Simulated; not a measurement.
# How Al₂Pt reflects light

Al₂Pt in the cubic space group Fm3̄m, with a = 5.910 Å. The run used PBE, for independent particles, on a mesh of 16 × 16 × 16 k-points. The carriers enter as a Drude term with a damping of 0.03 eV, which is set by hand.

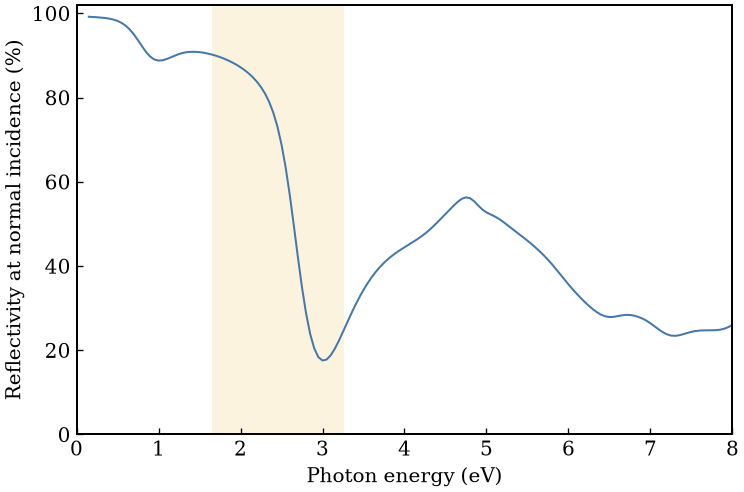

At 0.5 eV the metal reflects 98 % of the light. Within the visible range (shaded) the value runs between 18 and 90 %. Reflectivity falls under one half at 2.6 eV. The carriers alone would have a plasma energy of 7.9 eV; transitions between bands shape the curve as well.

Local fields are left out. Spin–orbit coupling, sizeable for Pt, isn't included.

Values given without a source come from calculations.

Run time: 85 s on 2 threads of Intel Xeon Platinum 8259CL at 2.50GHz (Skylake/Cascade Lake), shared host (SCF and optical response, PBE, Al2Pt, 3 atoms, k-mesh 9×9×9, cutoff 420 eV, dense mesh 16×16×16).
